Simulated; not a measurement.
**Single-point calculation of Sn2PdAu**

System: Sn2PdAu (4 atoms in the cell).
Method: DFT PBE, scalar-relativistic, plane waves, PAW, no spin polarisation.

The structure derives from a Materials Project entry. Figures and captions count atoms from 1; the log counts them from 0 in places.

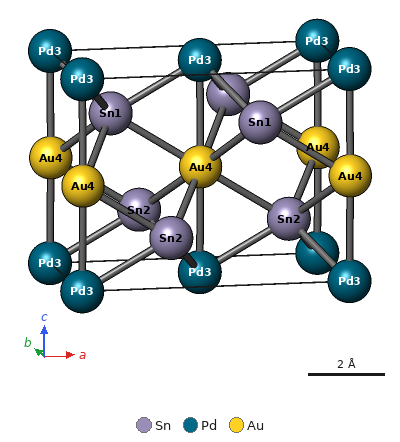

Figure 1. The input geometry (ball-and-stick view of the cell 2 times as large as that of the calculation, set on its symmetry axes, seen slightly off an axis; atoms are numbered from 1 in the order of the input).

Input file:
```yaml
crystal:
  lattice:
    - [4.1630177513, 0.0, 0.0]
    - [-2.0815088756, 3.605279129, 0.0]
    - [0.0, 0.0, 5.69829688]
  atoms:
    - { symbol: Sn, position: [0.33333333, 0.66666667, 0.23546963] }
    - { symbol: Sn, position: [0.66666667, 0.33333333, 0.76453037] }
    - { symbol: Pd, position: [0.0, 0.0, 0.0] }
    - { symbol: Au, position: [0.0240210362, 0.0, 0.5] }
basis:
  ecutwfc: 420
  fft_grid_basis: typed
kpoints:
  mp_grid: { grid: [9, 9, 6] }
hamiltonian:
  xc: pbe
  pseudopotentials: { kind: paw }
scf:
  occupations: { method: gaussian, width: 0.05 }
output:
  forces: true
  stress: true
  eigenvalues: true
  bader: true
  write_density: true
  volumetric_format: npy
```

Run as:
```bash
dft run input.yaml --threads 1 --pin off --max-ram 2560MiB --backend cpu --events-out ev --progress --plain --runs-dir out
```

Log:
```
Engine: dft, aarch64-unknown-linux-gnu
Pseudopotentials: kind: paw
Pseudopotential: Sn, paw, valence charge 14, recommended cutoff 420 eV (normal), Sn.paw
Pseudopotential: Pd, paw, valence charge 18, recommended cutoff 420 eV (normal), Pd.paw
Pseudopotential: Au, paw, valence charge 19, recommended cutoff 420 eV (normal), Au.paw
Functional definition: PBE
  parameter kappa = 0.804
  parameter beta = 0.06672455060314922
  exchange = pbe_x(kappa = kappa, mu = beta*pi^2/3)
  correlation = pbe_c(beta = beta)
Crystal: 4 atoms, lattice volume = 85.525 Å³
Basis set: ecut = 420 eV, 1645 PW (Γ), exchange–correlation on 60×60×80 points (8 copies of the dense FFT grid, shifted against one another)
Bands: 39, of which v1, the nominal top of the filled ones, is band 33 counted from 1 (32 counted from 0)
Symmetry: 2 space group operations
Space group: C2 (ITA 5), of the structure as read, at distance tolerance 4.4e-5 Å
k-points: 140 of 486 (time reversal used)
Non-local potential: Sn, projectors of the file, l = 0: 2, l = 1: 2, l = 2: 2, l = 3: 2
Non-local potential: Pd, projectors of the file, l = 0: 2, l = 1: 2, l = 2: 2, l = 3: 1
Non-local potential: Au, projectors of the file, l = 0: 3, l = 1: 2, l = 2: 2, l = 3: 1
PAW form: soft (Blöchl's): semilocal exchange-correlation on the pseudo side does not see the compensation charge
PAW one-centre angular grid: Sn, 590 points (default); XC on 64 Gauss nodes
PAW one-centre angular grid: Pd, 590 points (default); XC on 64 Gauss nodes
PAW one-centre angular grid: Au, 590 points (default); XC on 64 Gauss nodes
Initial density: superposition of atomic densities (neutral atoms: chi_scale 0, normalization atom), corrected by the library's trained network
Initial wavefunctions: pseudopotential atomic-orbital guess
Functional: x = pbe(κ = 0.804, μ = 0.2195149727645171), c = pbe(β = 0.06672455060314922)
SCF iter   1: F=—  HF=-32171.976895 eV  |F-HF|=—  |Δ(HF+E_count)|=         —  Δρ=3.23e-3  dr2=9.54e-3  ethr=1.77e-3  ⟨swp⟩=7.5  Hψ=22980  notcnv=0  defer=7
preconditioner: auto → Resta (q_TF=auto, 2.606 Å⁻¹)  ε∞=4.3  [insulator: Δε(μ)=0.160 eV  Ē_g=15.375 eV  σ=0.050 eV  W_gap=0.72  n_scr=22 (ndim 8)  ℏωp=28.1 eV  f_vac=0.015  D(μ)=0.35/eV (n_scr^D=0)  ε∞_Penn≈4.3]
SCF iter   2: F=—  HF=-32171.976600 eV  |F-HF|=—  |Δ(HF+E_count)|=   2.95e-4  Δρ=1.87e-3  dr2=2.57e-3  ethr=1.47e-5  ⟨swp⟩=2.0  Hψ=8337  notcnv=0  defer=46
SCF iter   3: F=—  HF=-32171.976315 eV  |F-HF|=—  |Δ(HF+E_count)|=   2.86e-4  Δρ=8.21e-4  dr2=2.24e-4  ethr=3.95e-6  ⟨swp⟩=2.0  Hψ=6108  notcnv=0
automatic band count: iteration 3 solves 38 bands in place of 39: the levels show a gap, and the empty bands left out lie too high to hold charge; the band table lists the bands solved (type scf.n_extra_bands for more)
SCF iter   4: F=—  HF=-32171.976415 eV  |F-HF|=—  |Δ(HF+E_count)|=   1.00e-4  Δρ=9.70e-5  dr2=4.04e-6  ethr=3.44e-7  ⟨swp⟩=2.0  Hψ=9086  notcnv=0
SCF iter   5: F=—  HF=-32171.976409 eV  |F-HF|=—  |Δ(HF+E_count)|=   5.69e-6  Δρ=3.10e-5  dr2=8.25e-7  ethr=6.21e-9  ⟨swp⟩=2.0  Hψ=8668  notcnv=0
SCF iter   6: F=—  HF=-32171.976409 eV  |F-HF|=—  |Δ(HF+E_count)|=   2.99e-7  Δρ=1.02e-5  dr2=1.04e-7  ethr=1.27e-9  ⟨swp⟩=2.0  Hψ=7266  notcnv=0
SCF iter   7: F=-32171.976409 eV  HF=-32171.976409 eV  |F-HF|=9.48e-9  |Δ(HF+E_count)|=   6.85e-8  Δρ=4.18e-6  dr2=2.13e-8  ethr=1.54e-10  ⟨swp⟩=6.5  Hψ=19017  notcnv=0
SCF 1 converged in 7 iterations: F = -32171.976409 eV  dr2 = 2.13e-8
  greatest PAW one-centre occupation: 1.000 electrons in one spin orbital (limit 2), on the Au atom at site 3 (counted from 0), in its partial waves of l = 0
```

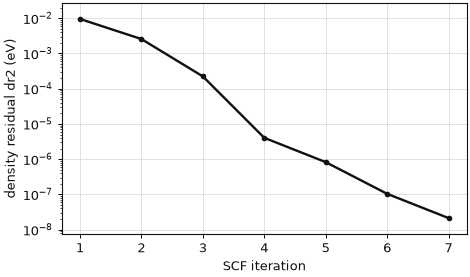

Figure 2. Convergence of the self-consistent field: density residual dr2 against the SCF iteration. The residual falls at every step.

```
SCF converged after 7 iterations
Free energy (F): -32171.976409 eV
Harris-Foulkes:  -32171.976409 eV  (|F-HF|=9.48e-9)
Internal energy: -32171.975953 eV  (E = F + TS)
E sigma→0 (E₀):  -32171.976181 eV
Entropy (-TS):   -0.000456 eV (-0.114 meV/atom)
Fermi energy:    14.534503 eV
--- Per-component energies (eV) ---
  E_band       = -644.881158
  E_kinetic    = 1494.995571
  E_local      = -6216.906055  (includes V_loc(G=0)·N_el)
  E_nonlocal   = 225.223476
  E_hartree    = 2969.829766
  E_xc         = -1162.720426
  E_vxc        = -680.608551  (∫ρ·V_xc dr)
  E_paw        = -21732.939020  (= ΣΔE_a)
  E_vpaw       = -1407.250774  (= ΣTr[D̂ρ^β])
  E_aug_tail   = 0.001610  (compensation charges beyond the density's cutoff)
  E_ewald      = -7749.460875
  E_smearing   = -0.000456  (= −TS)
  E_closure    = 0.000000  (closes the sum)
  Σ components = -32171.976409   (vs F -32171.976409, Δ=0.00e0)
--- Forces (eV/Å), atoms counted from 1 ---
  atom   1  Sn     0.26488897    -0.03185162    -0.04052783
  atom   2  Sn     0.26488897     0.03185162     0.04052783
  atom   3  Pd    -0.12252869     0.00000000     0.00000000
  atom   4  Au    -0.40723841     0.00000000     0.00000000
  max |Σ_I F_I| component: 1.08e-5 eV/Å
--- Stress (GPa, compression-positive) ---
        3.334317      -0.000000       0.000000
       -0.000000       3.196171       0.177338
        0.000000       0.177338       2.659228
  P = ⅓ Tr σ = 3.0632 GPa (30.632 kbar)
--- Band table (eV; the first three rows and the last of 140) ---
  k-point 0: bands = ["-91.7166", "-70.2375", "-43.1513", "-43.1425", "-43.1409", "-36.0024", "-36.0020", "-35.9724", "-7.0404", "-7.0394", "-7.0074", "-7.0071", "-7.0009", "-7.0006", "-6.9937", "-6.9818", "-6.9677", "-6.9670", "3.8553", "7.9607", "8.5333", "8.9400", "8.9643", "9.1202", "9.6424", "9.6515", "10.9351", "10.9383", "11.7904", "11.7990", "14.0525", "16.3326", "16.3527", "18.3002", "18.6352", "18.6871", "19.1734", "19.7074"]
  k-point 1: bands = ["-91.7166", "-70.2375", "-43.1512", "-43.1425", "-43.1409", "-36.0024", "-36.0020", "-35.9727", "-7.0376", "-7.0366", "-7.0091", "-7.0089", "-6.9993", "-6.9988", "-6.9935", "-6.9817", "-6.9706", "-6.9698", "3.9942", "7.0514", "8.8914", "8.9973", "9.0315", "9.6580", "9.6716", "9.7697", "10.8576", "10.8615", "11.6813", "11.6887", "13.9833", "16.5867", "16.5938", "17.9713", "18.5195", "18.6238", "18.8717", "20.1946"]
  k-point 2: bands = ["-91.7166", "-70.2375", "-43.1510", "-43.1425", "-43.1409", "-36.0024", "-36.0020", "-35.9732", "-7.0307", "-7.0298", "-7.0127", "-7.0125", "-6.9961", "-6.9955", "-6.9929", "-6.9815", "-6.9774", "-6.9766", "4.4043", "5.9800", "9.0989", "9.1294", "9.2249", "9.7394", "9.7428", "10.5321", "10.6715", "10.6735", "11.4933", "11.4949", "14.1543", "16.5905", "17.2019", "17.2026", "18.3728", "18.3865", "19.4195", "20.5053"]
  k-point 139: bands = ["-91.7166", "-70.2375", "-43.1508", "-43.1433", "-43.1412", "-36.0038", "-36.0026", "-35.9733", "-7.0291", "-7.0238", "-7.0167", "-7.0022", "-6.9988", "-6.9924", "-6.9866", "-6.9821", "-6.9675", "-6.9608", "6.2336", "6.3389", "8.9524", "9.0488", "9.4987", "9.5926", "9.6938", "10.1979", "10.6352", "10.9791", "11.0297", "11.5908", "12.9393", "12.9796", "14.0052", "14.0183", "18.2867", "18.3731", "20.5214", "21.3877"]
--- Bader charges: 4 sites ---
  site symbol  charge [e]  shift [e]
     0     Sn      0.6663     0.0003
     1     Sn      0.6663     0.0003
     2     Pd     -0.5929     0.0002
     3     Au     -0.7397     0.0004
  estimated error of the sums over rays = 5.0e-4 e
```

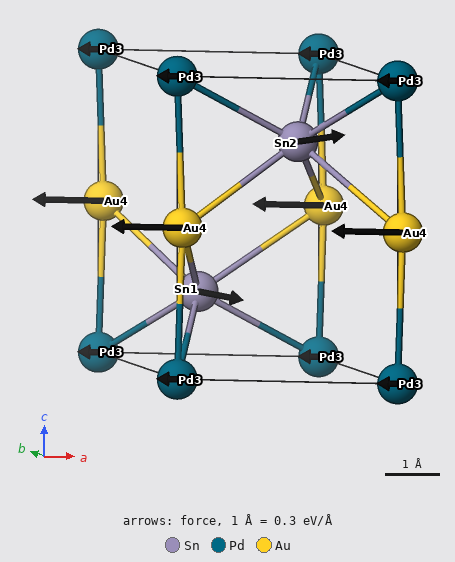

Figure 3. Forces on the atoms as black arrows (ball-and-stick view of the cell of the calculation, seen slightly off an axis; atoms are numbered from 1 in the order of the input). The largest act on Au4 (0.41 eV/Å); Sn1, Sn2 (0.27 eV/Å); Pd3 (0.12 eV/Å). The geometry is not a stationary point of this energy.

Results in brief:

```tsv
quantity	value
outcome	converged
space group (tolerance 0.01 Å)	C2 (5)
electrons treated	65
free energy	−32171.9764 eV
Fermi energy	14.535 eV
gap on the k-point mesh	none (metallic)
pressure	3.06 GPa
largest force (length of the vector)	0.407 eV/Å
hardware	1 thread of Arm Neoverse N1, 98 GiB of memory available, shared host
wall time	1.8 min
peak memory	0.56 GiB
```

Remarks:

Spin–orbit coupling is left out, which matters for Au.
